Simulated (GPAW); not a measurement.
# How the form of the self-energy moves the gap of SiC (F-43m)

Wanted: the gap of SiC (F-43m) under several approximations, with cost.

Calculated with GPAW 26.7.0; PBE and many-body steps on it, plane waves.

**The experiments to reproduce.**

- Gap 2.4 eV: Tauc optical (indirect) gap of annealed polycrystalline 3C-SiC; UV-VIS spectroscopic ellipsometry, Tauc analysis; film (CVD ultrathin polycrystalline film, annealed, about 5 nm grains) (“On-Demand CMOS-Compatible Fabrication of Ultrathin Self-Aligned SiC Nanowire Arrays”, 2018, pmc:6267454).

- Gap 2.39 eV: band gap at cryogenic temperature; bulk crystal (literature value) (quoted in “Silicon carbide diodes for neutron detection”, 2020, arxiv:2009.14696).

Most raw output is cut from this account.

**1. The structure**

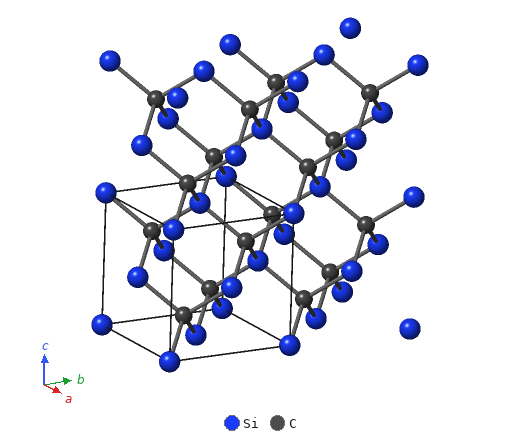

Start, viewed slightly off an axis; silicon blue, carbon dark grey. 1×2×2 cells are drawn. This picture shows the conventional cell, with its axes. Bonds to atoms that aren't drawn are left out. Some periodic images of atoms are drawn too.

Structure file:

```xyz
2
Lattice="0.0000 2.1790 2.1790 2.1790 0.0000 2.1790 2.1790 2.1790 0.0000" Properties=species:S:1:pos:R:3 pbc="T T T"
Si    0.0000    0.0000    0.0000
C     1.0895    1.0895    1.0895
```

The cell and positions come from the Crystallography Open Database and are kept as given unless a step says otherwise.

**2. Empty states on the mesh, 6×6×6 mesh, 118 bands**

This step: GPAW 26.7.0; DFT, PBE, plane waves, PAW.

The sums over transitions need many empty states on a uniform mesh; this step solves for them.

run.py reads:

```python
import json
import numpy as np
from gpaw.mpi import world
from gpaw import GPAW

calc = GPAW('gs.gpw').fixed_density(kpts={'size': (6, 6, 6), 'gamma': True},
    parallel={'domain': 1, 'band': 1},
    txt='nscf.txt')
calc.diagonalize_full_hamiltonian(nbands=118)
calc.write('full.gpw', mode='all')
res = {}
kpts = calc.get_ibz_k_points()
res['kpts'] = kpts
res['eigenvalues'] = [calc.get_eigenvalues(kpt=k) for k in range(len(kpts))]
res['n_electrons'] = calc.get_number_of_electrons()

if world.rank == 0:
    with open('result.json', 'w') as f:
        json.dump(res, f, default=lambda x: x.tolist())
```

On the command line:

```sh
mpirun -n 8 gpaw python run.py
```

It took 10 s on 8 MPI ranks of Intel Xeon at 2.50GHz (Skylake/Cascade Lake), shared host; peak memory 1.4 GiB.

Numbers from this step:

* gap: 1.350 eV
* k of the valence top: 0, 0, 0
* k of the conduction bottom: 0.5, 0.5, 0
* least direct gap: 4.543 eV
* k points computed: 16
* lowest point of the top converged band, above the valence top: 162.5065 eV

On this mesh the gap is 1.350 eV.

**3. G0W0, Godby-Needs plasmon pole**

Now the one-shot GW correction: screening in the RPA, then the self-energy of the levels asked for.

This step: G0W0 with a vertex from the rALDA kernel on PBE, plane waves, PAW.

run.py reads:

```python
import json
import numpy as np
from gpaw.mpi import world
from gpaw.response.g0w0 import G0W0

gw = G0W0('full.gpw',
    filename='gw',
    kpts=[0, 12],
    bands=(2, 6),
    ecut=175,
    nbands=108,
    integrate_gamma='WS',
    ppa=True,
    xc='rALDA',
    fxc_mode=None,
    fxc_modes=['GWP', 'GWS', 'GWG'],
    do_GW_too=True)
gw.calculate()
res = {mode: {k: v for k, v in r.items() if k != 'sigma_eskwn'}
       for mode, r in gw.all_results.items()}

if world.rank == 0:
    with open('result.json', 'w') as f:
        json.dump(res, f, default=lambda x: x.tolist())
```

On the command line:

```sh
mpirun -n 8 gpaw python run.py
```

Run time: 3.7 min. Hardware: 8 MPI ranks; peak memory 3.2 GiB.

This step gave:

| Quantity | Value |
| --- | --- |
| gap with the vertex in the polarisability | 2.052 eV |
| gap with the vertex in the self-energy | 2.371 eV |
| gap with the vertex in both | 2.270 eV |
| G0W0 gap on the points computed | 2.166 eV |
| least direct G0W0 gap on the computed points | 5.620 eV |
| Z at the valence top | 0.7966 |
| Z at the conduction bottom | 0.8240 |
| starting gap on the mesh | 1.350 eV |
| k of the valence top | 0, 0, 0 |
| k of the conduction bottom | 0.5, 0.5, 0 |

The gap on the mesh goes from 1.35 eV to 2.17 eV, a correction of +0.82 eV.

**4. G0W0 with rALDA vertex**

run.py: that of step 3 with these lines changed.

```diff
@@ -9,4 +9,4 @@
     bands=(2, 6),
-    ecut=175,
-    nbands=108,
+    ecut=105,
+    nbands=50,
     integrate_gamma='WS',
@@ -14,5 +14,3 @@
     xc='rALDA',
-    fxc_mode=None,
-    fxc_modes=['GWP', 'GWS', 'GWG'],
-    do_GW_too=True)
+    fxc_mode='GWG')
 gw.calculate()
```

On the command line:

```sh
mpirun -n 8 gpaw python run.py
```

Wall time 59 s (8 MPI ranks); peak memory 2.5 GiB.

This step gave:

| Quantity | Value |
| --- | --- |
| quasiparticle gap on the points computed | 2.177 eV |
| least direct quasiparticle gap on the computed points | 5.650 eV |
| Z at the valence top | 0.8040 |
| Z at the conduction bottom | 0.8342 |
| starting gap on the mesh | 1.350 eV |
| k of the valence top | 0, 0, 0 |
| k of the conduction bottom | 0.5, 0.5, 0 |

Against G0W0 in GPAW (6×6×6 mesh, 108 bands, screening to 175 eV, Godby-Needs plasmon pole), the gap moves by +0.012 eV.

**5. The runs together**

Times are wall times on 8 MPI ranks of Intel Xeon at 2.50GHz (Skylake/Cascade Lake), shared host, good to a factor of about two.

```tsv
run	mesh	bands	screening cutoff (eV)	DFT gap (eV)	gap on the mesh (eV)	direct (eV)	time
G0W0, Godby-Needs plasmon pole	6×6×6	108	175	1.350	2.166	5.620	3.7 min
G0W0 with rALDA vertex	6×6×6	50	105	1.350	2.177	5.650	59 s
```

**6. Results**

| Item | Value |
| --- | --- |
| G0W0, Godby-Needs plasmon pole | 2.166 eV |
| G0W0 with rALDA vertex | 2.177 eV |
| known limits | not at the basis limit |

In words: G0W0 with rALDA vertex: +0.012 eV against G0W0, Godby-Needs plasmon pole, at other bands or cutoff, so not like for like. With the rALDA kernel as a vertex the gap is 2.05 eV (in the polarisability), 2.37 eV (in the self-energy) and 2.27 eV (in both), against 2.17 eV without. Against experiment, by G0W0, Godby-Needs plasmon pole: the gap of 2.17 eV lies −0.23 eV from the measured 2.4 eV (indirect, 2018); the gap of 2.17 eV lies −0.22 eV from the measured 2.39 eV (kind not stated, quoted 2020). These are gaps on the mesh, at modest bands and cutoff. The calculation has static nuclei and no excitons; a measured gap holds zero-point and thermal motion, which mostly lowers it. Bands and cutoff are finite, so the gap is not at the basis limit. The miss can reach some tenths of an eV and take either sign; the mesh is an error of its own. These stock PAW sets were not made for GW. In the G0W0 runs levels were corrected at 2 k points alone, so a gap called «on the mesh» is the least over those, and an edge elsewhere would be missed.

[Paths, hosts, dates, memory and timing lines, banners, echoed tables and standing remarks are left out of the program output.]

[Logs are printed without paths, hosts, clocks, repeated set-up lines and the standing remarks that a program may print on its own settings, such as how far it seeks lower states.]

[Runs of the session that timed out or met a known fault of the program may be left out.]

[Hosts, paths, dates, database ids (printed as entryN), source tags and the programs' standing remarks are cut or masked in the printed files.]
